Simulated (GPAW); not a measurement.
# Bands of LiBr along high-symmetry lines

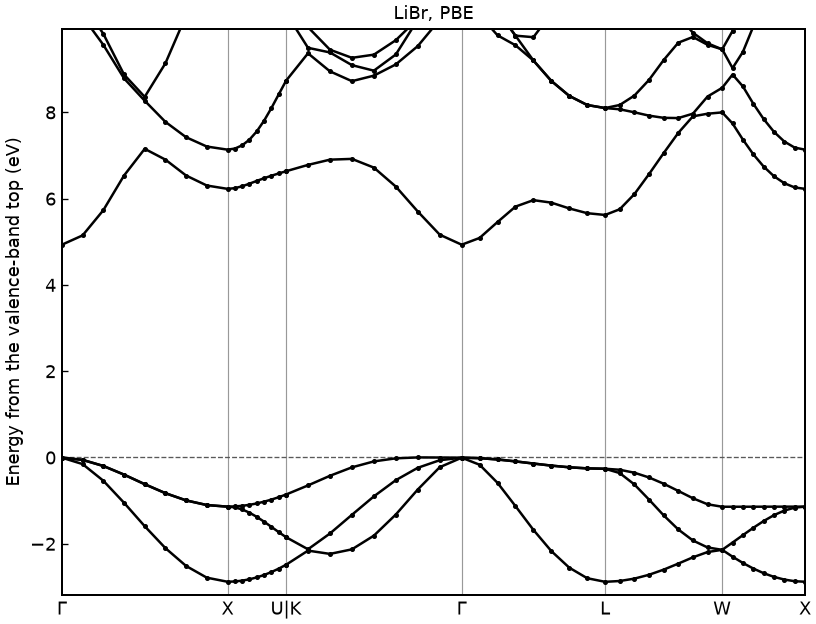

LiBr, cubic, space group Fm3̄m (No. 225); a = 5.501 Å. The bands below were computed with PBE in GPAW (a plane-wave cutoff of 600 eV). Dots are the computed points. Zero is the top of the valence band.

On the lines shown, the highest filled state is between Γ and K (about 25 % of the way from Γ), the lowest empty one at Γ. The gap is 4.93 eV, only 6 meV less than the smallest vertical one. The uppermost set of filled bands, three in number, spans 2.9 eV on these lines. PBE as a rule gives too small a gap, so the measured one is probably larger. The run leaves out spin–orbit coupling, which splits some of these bands by up to a few tenths of an eV.

Measured cost of this study's runs, whether or not they are used above (GPAW, PBE, LiBr, 2 atoms, cutoff 600 eV), all on 4 MPI ranks of Arm Neoverse V1, shared host:

| run | k-mesh | wall time |
| --- | --- | --- |
| SCF | 8×8×8 | 5.6 s |
| bands | – | 6.4 s |

Each time is that of one step. Some steps read the files of earlier runs, which need not all be listed here.
